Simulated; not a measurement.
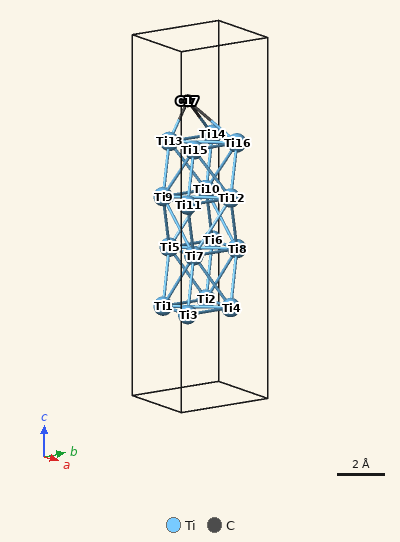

Fig. 1: The structure as given in the input (ball-and-stick view of the cell of the calculation, with the vacuum cut short, seen slightly off an axis; atoms are numbered from 1 in the order of the input).

## Run report: Ti16C, geometry relaxation (part 1 of 3)

- system: Ti16C (slab, 17 atoms in the cell)
- method: DFT PBE, scalar-relativistic, plane waves, PAW, PAW set soft_1, no spin polarisation

The structure derives from an entry of the Crystallography Open Database. The input holds or restrains some coordinates. Figures and captions count atoms from 1; the log counts them from 0 in places.

The input:
```yaml
crystal:
  lattice:
    - [5.8763264169, 0.0, 0.0]
    - [-2.9381632085, 5.089047958, 0.0]
    - [0.0, 0.0, 22.4042080656]
  atoms:
    - { symbol: Ti, position: [0.3333333333, 0.1666666667, 0.1785378884] }
    - { symbol: Ti, position: [0.3333333333, 0.6666666667, 0.1785378884] }
    - { symbol: Ti, position: [0.8333333333, 0.1666666667, 0.1785378884] }
    - { symbol: Ti, position: [0.8333333333, 0.6666666667, 0.1785378884] }
    - { symbol: Ti, position: [0.1666666667, 0.3333333333, 0.2823234229] }
    - { symbol: Ti, position: [0.1666666667, 0.8333333333, 0.2823234229] }
    - { symbol: Ti, position: [0.6666666667, 0.3333333333, 0.2823234229] }
    - { symbol: Ti, position: [0.6666666667, 0.8333333333, 0.2823234229] }
    - { symbol: Ti, position: [0.3333333333, 0.1666666667, 0.3901740009] }
    - { symbol: Ti, position: [0.3333333333, 0.6666666667, 0.3901740009] }
    - { symbol: Ti, position: [0.8333333333, 0.1666666667, 0.3901740009] }
    - { symbol: Ti, position: [0.8333333333, 0.6666666667, 0.3901740009] }
    - { symbol: Ti, position: [0.1666666667, 0.3333333333, 0.4867035708] }
    - { symbol: Ti, position: [0.1666666667, 0.8333333333, 0.4867035708] }
    - { symbol: Ti, position: [0.6666666667, 0.3333333333, 0.4867035708] }
    - { symbol: Ti, position: [0.6666666667, 0.8333333333, 0.4867035708] }
    - { symbol: C, position: [0.25, 0.5, 0.5634748628] }
basis:
  ecutwfc: 420
kpoints:
  mp_grid: { grid: [6, 6, 1] }
hamiltonian:
  xc: pbe
  pseudopotentials: { kind: paw, paw: { folder: soft_1 } }
scf:
  occupations: { method: gaussian, width: 0.1 }
output:
  forces: true
  eigenvalues: true
relax:
  adjacent_minimum: "off"
  f_tol: 0.025
  max_steps: 16
  constraints:
    - { sites: [0, 1, 2, 3, 4, 5, 6, 7, 8, 9, 10, 11, 12, 13, 14, 15] }
    - { sites: [16], fix: xy }
efield:
  axis: 3
  dipole_correction: true
  ramp_width: 0.04
```

Machine: 4 threads of Arm Neoverse V2, 24 GiB of memory available, shared host.

Launched with:
```bash
dft run input.yaml --threads 4 --pin off --max-ram 12288MiB --backend cpu --events-out ev --progress --plain --runs-dir out
```

The program's output:
```
Engine: dft, aarch64-unknown-linux-gnu
Pseudopotentials: kind: paw
Pseudopotential: Ti, paw, valence charge 12, recommended cutoff 420 eV (normal), [file]
Pseudopotential: C, paw, valence charge 4, recommended cutoff 420 eV (normal), [file]
Functional definition: PBE
  parameter kappa = 0.804
  parameter beta = 0.06672455060314922
  exchange = pbe_x(kappa = kappa, mu = beta*pi^2/3)
  correlation = pbe_c(beta = beta)
Crystal: 17 atoms, lattice volume = 669.996 Å³
Basis set: ecut = 420 eV, 13071 PW (Γ), exchange–correlation on 80×80×300 points (8 copies of the dense FFT grid, shifted against one another)
Bands: 118, of which v1, the nominal top of the filled ones, is band 98 counted from 1 (97 counted from 0)
Symmetry: 2 space group operations
Space group: Cm (ITA 8), of the structure as read, at distance tolerance 8.8e-5 Å
k-points: 13 of 36 (time reversal used)
Non-local potential: Ti, projectors of the file, l = 0: 3, l = 1: 2, l = 2: 3, l = 3: 1
Non-local potential: C, projectors of the file, l = 0: 2, l = 1: 2, l = 2: 1
PAW form: soft (Blöchl's): semilocal exchange-correlation on the pseudo side does not see the compensation charge
PAW one-centre angular grid: Ti, 590 points (default); XC on 64 Gauss nodes
PAW one-centre angular grid: C, 110 points (default); XC on 64 Gauss nodes
Initial density: superposition of atomic densities (neutral atoms: chi_scale 0, normalization atom)
Initial wavefunctions: pseudopotential atomic-orbital guess
Functional: x = pbe(κ = 0.804, μ = 0.2195149727645171), c = pbe(β = 0.06672455060314922)
SCF iter   1: F=—  HF=-40248.469546 eV  |F-HF|=—  |Δ(HF+E_count)|=         —  Δρ=6.13e-2  dr2=2.44e2  ethr=3.10e-3  p=0.000 e·Å  D=1.50e-7 V/Å  ΔV_dip=-0.00 eV  dr2_dipole=4.69e1  V_vac-E_F(+/−)=8.04/8.04 eV  ⟨swp⟩=9.5  Hψ=7308  notcnv=0
efield: sawtooth ramp at fractional position 0.8510 (placed from the atoms, in the widest stretch of the axis that holds none; the zero of the levels goes with the place), width 0.0400; the density the first Hamiltonian is built on has a dipole p = 0.000 e·Å; the dipole correction subtracts the counter field D = 1.50e-7 V/Å, which shifts the + side's vacuum level by -0.00 eV against the − side's; the planar-averaged density in the ramp window peaks in size at 3.2e-6 e/Å³
preconditioner: auto → LDOS  [metal: Δε(μ)=0.006 eV  Ē_g=2.835 eV  σ=0.100 eV  W_gap=0.03  n_scr=122 (ndim 8)  ℏωp=11.8 eV  f_vac=0.482  D(μ)=18.92/eV (n_scr^D=124)  β→1.0]
SCF iter   2: F=—  HF=-40262.247940 eV  |F-HF|=—  |Δ(HF+E_count)|=    1.38e1  Δρ=1.15e-1  dr2=1.21e3  ethr=3.10e-3  p=-0.942 e·Å  D=-2.54e-1 V/Å  ΔV_dip=5.70 eV  dr2_dipole=5.30e2  V_vac-E_F(+/−)=5.36/-0.33 eV  ⟨swp⟩=16.1  Hψ=9666  notcnv=1  defer=88  recentre
SCF iter   3: F=—  HF=-40237.214463 eV  |F-HF|=—  |Δ(HF+E_count)|=    2.50e1  Δρ=2.87e-2  dr2=5.11e1  ethr=3.10e-3  p=-0.191 e·Å  D=-5.17e-2 V/Å  ΔV_dip=1.16 eV  dr2_dipole=9.96e0  V_vac-E_F(+/−)=6.98/5.85 eV  ⟨swp⟩=11.8  Hψ=8007  notcnv=1  defer=37
SCF iter   4: F=—  HF=-40235.624889 eV  |F-HF|=—  |Δ(HF+E_count)|=    1.59e0  Δρ=1.16e-2  dr2=1.07e1  ethr=3.10e-3  p=-0.219 e·Å  D=-5.91e-2 V/Å  ΔV_dip=1.32 eV  dr2_dipole=5.04e0  V_vac-E_F(+/−)=5.95/4.63 eV  ⟨swp⟩=6.0  Hψ=3298  notcnv=0  defer=68
SCF iter   5: F=—  HF=-40235.526235 eV  |F-HF|=—  |Δ(HF+E_count)|=   9.87e-2  Δρ=7.14e-3  dr2=3.08e0  ethr=3.10e-3  p=-0.261 e·Å  D=-7.04e-2 V/Å  ΔV_dip=1.58 eV  dr2_dipole=1.47e0  V_vac-E_F(+/−)=5.76/4.19 eV  ⟨swp⟩=2.7  Hψ=1789  notcnv=0  defer=67
SCF iter   6: F=—  HF=-40235.478522 eV  |F-HF|=—  |Δ(HF+E_count)|=   4.77e-2  Δρ=1.74e-3  dr2=1.26e-1  ethr=1.57e-3  p=-0.235 e·Å  D=-6.36e-2 V/Å  ΔV_dip=1.42 eV  dr2_dipole=5.05e-2  V_vac-E_F(+/−)=5.71/4.29 eV  ⟨swp⟩=2.4  Hψ=1916  notcnv=0  defer=68
SCF iter   7: F=—  HF=-40235.472738 eV  |F-HF|=—  |Δ(HF+E_count)|=   5.78e-3  Δρ=7.10e-4  dr2=1.10e-2  ethr=6.43e-5  p=-0.204 e·Å  D=-5.50e-2 V/Å  ΔV_dip=1.23 eV  dr2_dipole=2.98e-3  V_vac-E_F(+/−)=5.70/4.47 eV  ⟨swp⟩=4.6  Hψ=2857  notcnv=0  defer=59
SCF iter   8: F=—  HF=-40235.473814 eV  |F-HF|=—  |Δ(HF+E_count)|=   1.08e-3  Δρ=3.16e-4  dr2=1.97e-3  ethr=5.59e-6  p=-0.196 e·Å  D=-5.29e-2 V/Å  ΔV_dip=1.19 eV  dr2_dipole=8.63e-4  V_vac-E_F(+/−)=5.67/4.49 eV  ⟨swp⟩=3.6  Hψ=2625  notcnv=0  defer=52
SCF iter   9: F=—  HF=-40235.473963 eV  |F-HF|=—  |Δ(HF+E_count)|=   1.49e-4  Δρ=1.16e-4  dr2=1.86e-4  ethr=1.01e-6  p=-0.197 e·Å  D=-5.31e-2 V/Å  ΔV_dip=1.19 eV  dr2_dipole=3.21e-5  V_vac-E_F(+/−)=5.66/4.47 eV  ⟨swp⟩=2.5  Hψ=2117  notcnv=0  defer=52
SCF iter  10: F=—  HF=-40235.474062 eV  |F-HF|=—  |Δ(HF+E_count)|=   9.85e-5  Δρ=5.94e-5  dr2=1.12e-4  ethr=9.51e-8  p=-0.199 e·Å  D=-5.37e-2 V/Å  ΔV_dip=1.20 eV  dr2_dipole=1.88e-5  V_vac-E_F(+/−)=5.66/4.45 eV  ⟨swp⟩=3.4  Hψ=2473  notcnv=0  defer=52
SCF iter  11: F=-40235.474065 eV  HF=-40235.474067 eV  |F-HF|=1.97e-6  |Δ(HF+E_count)|=   4.94e-6  Δρ=2.25e-5  dr2=7.27e-6  ethr=7.97e-9  p=-0.200 e·Å  D=-5.39e-2 V/Å  ΔV_dip=1.21 eV  dr2_dipole=1.70e-7  V_vac-E_F(+/−)=5.66/4.45 eV  ⟨swp⟩=21.7  Hψ=9162  notcnv=0
SCF 1 converged in 11 iterations: F = -40235.474065 eV  dr2 = 7.27e-6
  greatest PAW one-centre occupation: 0.999 electrons in one spin orbital (limit 2), on the Ti atom at site 4 (counted from 0), in its partial waves of l = 0
relax step   1: F+E_penalty+E_count = -40235.47406464 eV  Δ(F+E_penalty+E_count) = +0.000e0 eV  max|allowed force component| = 2.227e0 eV/Å  Δτ_max = 0.0000 Å  (11 SCF iters, dr2 threshold 1.56e-5 eV, accepted)
Initial density: handed on by an earlier stage of this run
Initial wavefunctions: those handed on with the density
iter 1 solved again at ethr=5.52e-4 eV; its pass at ethr=3.10e-3 eV (dr2=1.08e0 eV) is discarded
SCF iter   1: F=—  HF=-40235.691715 eV  |F-HF|=—  |Δ(HF+E_count)|=         —  Δρ=6.23e-3  dr2=1.16e0  ethr=5.52e-4  p=-0.200 e·Å  D=-5.39e-2 V/Å  ΔV_dip=1.21 eV  dr2_dipole=3.92e-1  V_vac-E_F(+/−)=5.67/4.46 eV  ⟨swp⟩=1.0  Hψ=3835  notcnv=0  defer=41
efield: sawtooth ramp at fractional position 0.8510 (handed on by an earlier solve), width 0.0400; the density the first Hamiltonian is built on has a dipole p = -0.200 e·Å; the dipole correction subtracts the counter field D = -5.39e-2 V/Å, which shifts the + side's vacuum level by +1.21 eV against the − side's; the planar-averaged density in the ramp window peaks in size at 1.0e-5 e/Å³
preconditioner: auto → LDOS  [metal: Δε(μ)=0.005 eV  Ē_g=2.342 eV  σ=0.100 eV  W_gap=0.03  n_scr=122 (ndim 8)  ℏωp=11.8 eV  f_vac=0.497  D(μ)=31.49/eV (n_scr^D=290)  β→1.0]
SCF iter   2: F=—  HF=-40235.643992 eV  |F-HF|=—  |Δ(HF+E_count)|=   4.77e-2  Δρ=2.86e-3  dr2=1.10e-1  ethr=5.52e-4  p=-0.190 e·Å  D=-5.13e-2 V/Å  ΔV_dip=1.15 eV  dr2_dipole=1.71e-2  V_vac-E_F(+/−)=5.60/4.45 eV  ⟨swp⟩=2.0  Hψ=2101  notcnv=0  defer=41
SCF iter   3: F=—  HF=-40235.640132 eV  |F-HF|=—  |Δ(HF+E_count)|=   3.86e-3  Δρ=1.12e-3  dr2=2.68e-2  ethr=5.61e-5  p=-0.187 e·Å  D=-5.06e-2 V/Å  ΔV_dip=1.13 eV  dr2_dipole=7.14e-3  V_vac-E_F(+/−)=5.58/4.45 eV  ⟨swp⟩=2.5  Hψ=2569  notcnv=0  defer=41
SCF iter   4: F=—  HF=-40235.638616 eV  |F-HF|=—  |Δ(HF+E_count)|=   1.52e-3  Δρ=3.59e-4  dr2=2.50e-3  ethr=1.37e-5  p=-0.185 e·Å  D=-5.01e-2 V/Å  ΔV_dip=1.12 eV  dr2_dipole=4.90e-4  V_vac-E_F(+/−)=5.57/4.45 eV  ⟨swp⟩=2.0  Hψ=2123  notcnv=0  defer=42
SCF iter   5: F=—  HF=-40235.638516 eV  |F-HF|=—  |Δ(HF+E_count)|=   1.01e-4  Δρ=6.81e-5  dr2=3.41e-5  ethr=1.28e-6  p=-0.184 e·Å  D=-4.98e-2 V/Å  ΔV_dip=1.12 eV  dr2_dipole=1.82e-6  V_vac-E_F(+/−)=5.56/4.45 eV  ⟨swp⟩=2.1  Hψ=1989  notcnv=0  defer=42
SCF iter   6: F=-40235.638516 eV  HF=-40235.638525 eV  |F-HF|=9.25e-6  |Δ(HF+E_count)|=   9.84e-6  Δρ=2.29e-5  dr2=1.03e-5  ethr=1.74e-8  p=-0.184 e·Å  D=-4.97e-2 V/Å  ΔV_dip=1.11 eV  dr2_dipole=4.06e-6  V_vac-E_F(+/−)=5.56/4.45 eV  ⟨swp⟩=14.7  Hψ=6362  notcnv=0
SCF 2 converged in 6 iterations: F = -40235.638516 eV  dr2 = 1.03e-5
relax step   2: F+E_penalty+E_count = -40235.63851624 eV  Δ(F+E_penalty+E_count) = -1.645e-1 eV  max|allowed force component| = 1.134e0 eV/Å  Δτ_max = 0.0958 Å  (6 SCF iters, dr2 threshold 1.00e-4 eV, accepted)
iter 1 solved again at ethr=4.51e-4 eV; its pass at ethr=3.10e-3 eV (dr2=8.83e-1 eV) is discarded
SCF iter   1: F=—  HF=-40235.726672 eV  |F-HF|=—  |Δ(HF+E_count)|=         —  Δρ=5.78e-3  dr2=9.48e-1  ethr=4.51e-4  p=-0.184 e·Å  D=-4.97e-2 V/Å  ΔV_dip=1.11 eV  dr2_dipole=2.93e-1  V_vac-E_F(+/−)=5.57/4.46 eV  ⟨swp⟩=1.0  Hψ=3844  notcnv=0  defer=41
efield: sawtooth ramp at fractional position 0.8510 (handed on by an earlier solve), width 0.0400; the density the first Hamiltonian is built on has a dipole p = -0.184 e·Å; the dipole correction subtracts the counter field D = -4.97e-2 V/Å, which shifts the + side's vacuum level by +1.11 eV against the − side's; the planar-averaged density in the ramp window peaks in size at 9.4e-6 e/Å³
preconditioner: auto → LDOS  [metal: Δε(μ)=0.013 eV  Ē_g=2.350 eV  σ=0.100 eV  W_gap=0.07  n_scr=122 (ndim 8)  ℏωp=11.8 eV  f_vac=0.498  D(μ)=31.15/eV (n_scr^D=278)  β→1.0]
SCF iter   2: F=—  HF=-40235.679844 eV  |F-HF|=—  |Δ(HF+E_count)|=   4.68e-2  Δρ=2.62e-3  dr2=7.08e-2  ethr=4.51e-4  p=-0.170 e·Å  D=-4.58e-2 V/Å  ΔV_dip=1.03 eV  dr2_dipole=8.03e-3  V_vac-E_F(+/−)=5.47/4.45 eV  ⟨swp⟩=2.0  Hψ=2125  notcnv=0  defer=41
SCF iter   3: F=—  HF=-40235.679551 eV  |F-HF|=—  |Δ(HF+E_count)|=   2.93e-4  Δρ=9.46e-4  dr2=1.94e-2  ethr=3.61e-5  p=-0.169 e·Å  D=-4.57e-2 V/Å  ΔV_dip=1.02 eV  dr2_dipole=4.98e-3  V_vac-E_F(+/−)=5.47/4.45 eV  ⟨swp⟩=2.8  Hψ=2621  notcnv=0  defer=42
SCF iter   4: F=—  HF=-40235.678575 eV  |F-HF|=—  |Δ(HF+E_count)|=   9.76e-4  Δρ=2.31e-4  dr2=1.10e-3  ethr=9.88e-6  p=-0.167 e·Å  D=-4.51e-2 V/Å  ΔV_dip=1.01 eV  dr2_dipole=2.36e-4  V_vac-E_F(+/−)=5.46/4.45 eV  ⟨swp⟩=2.0  Hψ=2126  notcnv=0  defer=40
SCF iter   5: F=-40235.678529 eV  HF=-40235.678535 eV  |F-HF|=5.88e-6  |Δ(HF+E_count)|=   4.03e-5  Δρ=5.07e-5  dr2=2.52e-5  ethr=4.10e-8  p=-0.166 e·Å  D=-4.49e-2 V/Å  ΔV_dip=1.01 eV  dr2_dipole=1.91e-6  V_vac-E_F(+/−)=5.45/4.45 eV  ⟨swp⟩=13.6  Hψ=7064  notcnv=0
SCF 3 converged in 5 iterations: F = -40235.678529 eV  dr2 = 2.52e-5
relax step   3: F+E_penalty+E_count = -40235.67852896 eV  Δ(F+E_penalty+E_count) = -4.001e-2 eV  max|allowed force component| = 2.783e-1 eV/Å  Δτ_max = 0.0864 Å  (5 SCF iters, dr2 threshold 8.04e-5 eV, accepted)
SCF iter   1: F=—  HF=-40235.682130 eV  |F-HF|=—  |Δ(HF+E_count)|=         —  Δρ=1.11e-3  dr2=3.49e-2  ethr=1.50e-4  p=-0.166 e·Å  D=-4.49e-2 V/Å  ΔV_dip=1.01 eV  dr2_dipole=1.16e-2  V_vac-E_F(+/−)=5.45/4.45 eV  ⟨swp⟩=1.2  Hψ=1874  notcnv=0
efield: sawtooth ramp at fractional position 0.8510 (handed on by an earlier solve), width 0.0400; the density the first Hamiltonian is built on has a dipole p = -0.166 e·Å; the dipole correction subtracts the counter field D = -4.49e-2 V/Å, which shifts the + side's vacuum level by +1.01 eV against the − side's; the planar-averaged density in the ramp window peaks in size at 9.4e-6 e/Å³
preconditioner: auto → LDOS  [metal: Δε(μ)=0.012 eV  Ē_g=2.335 eV  σ=0.100 eV  W_gap=0.07  n_scr=122 (ndim 8)  ℏωp=11.8 eV  f_vac=0.498  D(μ)=31.45/eV (n_scr^D=290)  β→1.0]
SCF iter   2: F=—  HF=-40235.680519 eV  |F-HF|=—  |Δ(HF+E_count)|=   1.61e-3  Δρ=3.10e-4  dr2=7.71e-4  ethr=1.78e-5  p=-0.168 e·Å  D=-4.52e-2 V/Å  ΔV_dip=1.01 eV  dr2_dipole=4.81e-5  V_vac-E_F(+/−)=5.46/4.45 eV  ⟨swp⟩=2.0  Hψ=1971  notcnv=0
SCF iter   3: F=—  HF=-40235.680713 eV  |F-HF|=—  |Δ(HF+E_count)|=   1.94e-4  Δρ=1.87e-4  dr2=4.50e-4  ethr=3.93e-7  p=-0.168 e·Å  D=-4.54e-2 V/Å  ΔV_dip=1.02 eV  dr2_dipole=6.67e-5  V_vac-E_F(+/−)=5.46/4.45 eV  ⟨swp⟩=3.0  Hψ=2620  notcnv=0
SCF iter   4: F=—  HF=-40235.680663 eV  |F-HF|=—  |Δ(HF+E_count)|=   5.02e-5  Δρ=3.96e-5  dr2=1.94e-5  ethr=2.29e-7  p=-0.168 e·Å  D=-4.55e-2 V/Å  ΔV_dip=1.02 eV  dr2_dipole=7.58e-9  V_vac-E_F(+/−)=5.47/4.45 eV  ⟨swp⟩=2.1  Hψ=2575  notcnv=0
SCF iter   5: F=-40235.680668 eV  HF=-40235.680667 eV  |F-HF|=8.29e-7  |Δ(HF+E_count)|=   4.53e-6  Δρ=1.18e-5  dr2=1.13e-6  ethr=2.47e-9  p=-0.169 e·Å  D=-4.55e-2 V/Å  ΔV_dip=1.02 eV  dr2_dipole=2.49e-9  V_vac-E_F(+/−)=5.47/4.45 eV  ⟨swp⟩=12.3  Hψ=6234  notcnv=0
SCF 4 converged in 5 iterations: F = -40235.680668 eV  dr2 = 1.13e-6
relax step   4: F+E_penalty+E_count = -40235.68066806 eV  Δ(F+E_penalty+E_count) = -2.139e-3 eV  max|allowed force component| = 3.716e-4 eV/Å  Δτ_max = 0.0152 Å  (5 SCF iters, dr2 threshold 4.84e-6 eV, accepted)
iter 1 solved again at ethr=5.85e-10 eV; its pass at ethr=3.10e-3 eV (dr2=1.15e-6 eV) is discarded
SCF iter   1: F=—  HF=-40235.680893 eV  |F-HF|=—  |Δ(HF+E_count)|=         —  Δρ=1.18e-5  dr2=1.15e-6  ethr=5.85e-10  p=-0.169 e·Å  D=-4.55e-2 V/Å  ΔV_dip=1.02 eV  dr2_dipole=2.00e-9  V_vac-E_F(+/−)=5.47/4.45 eV  ⟨swp⟩=1.0  Hψ=3640  notcnv=0
efield: sawtooth ramp at fractional position 0.8510 (handed on by an earlier solve), width 0.0400; the density the first Hamiltonian is built on has a dipole p = -0.169 e·Å; the dipole correction subtracts the counter field D = -4.55e-2 V/Å, which shifts the + side's vacuum level by +1.02 eV against the − side's; the planar-averaged density in the ramp window peaks in size at 9.4e-6 e/Å³
preconditioner: auto → LDOS  [metal: Δε(μ)=0.009 eV  Ē_g=2.337 eV  σ=0.100 eV  W_gap=0.05  n_scr=122 (ndim 8)  ℏωp=11.8 eV  f_vac=0.498  D(μ)=31.49/eV (n_scr^D=290)  β→1.0]
SCF iter   2: F=—  HF=-40235.680669 eV  |F-HF|=—  |Δ(HF+E_count)|=   2.25e-4  Δρ=8.52e-6  dr2=1.05e-6  ethr=5.85e-10  p=-0.169 e·Å  D=-4.56e-2 V/Å  ΔV_dip=1.02 eV  dr2_dipole=4.29e-8  V_vac-E_F(+/−)=5.47/4.45 eV  ⟨swp⟩=2.1  Hψ=2572  notcnv=0
SCF iter   3: F=-40235.680669 eV  HF=-40235.680668 eV  |F-HF|=1.07e-7  |Δ(HF+E_count)|=   1.37e-7  Δρ=2.97e-6  dr2=8.20e-8  ethr=5.10e-11  p=-0.169 e·Å  D=-4.56e-2 V/Å  ΔV_dip=1.02 eV  dr2_dipole=3.71e-10  V_vac-E_F(+/−)=5.47/4.45 eV  ⟨swp⟩=3.6  Hψ=5746  notcnv=0
SCF 5 converged in 3 iterations: F = -40235.680669 eV  dr2 = 8.20e-8
relax step   5: F+E_penalty+E_count = -40235.68066858 eV  Δ(F+E_penalty+E_count) = -5.212e-7 eV  max|allowed force component| = 1.047e-4 eV/Å  Δτ_max = 0.0000 Å  (3 SCF iters, accepted)
```

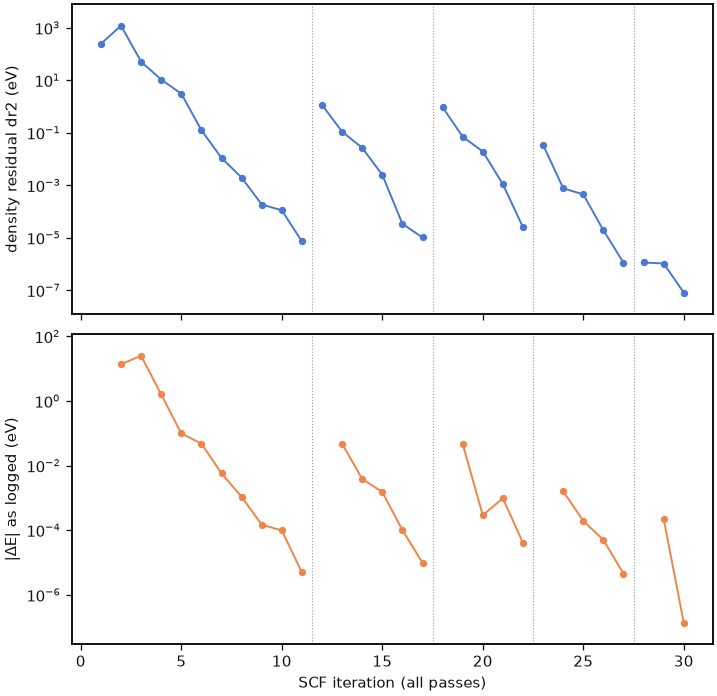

Fig. 2: Convergence of the self-consistent field: density residual dr2 and size of the energy change against the SCF iteration. The dotted lines part the SCF passes of the relaxation: geometry steps, rejected trials and re-solves on a re-selected basis. The 5 passes take 3 to 11 iterations each, 30 in all.

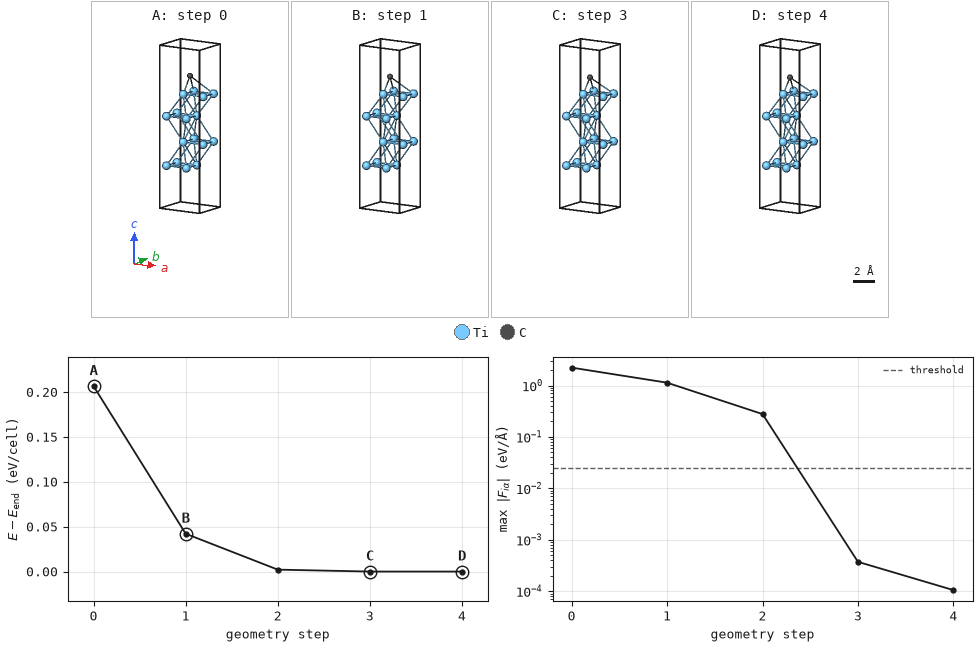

Fig. 3: Frames of the restrained relaxation (ball-and-stick view of the cell of the calculation, with the vacuum cut short (origin shifted), seen slightly off an axis) above the curves, on which the letters mark them (the first geometry is step 0 here and step 1 in the log).
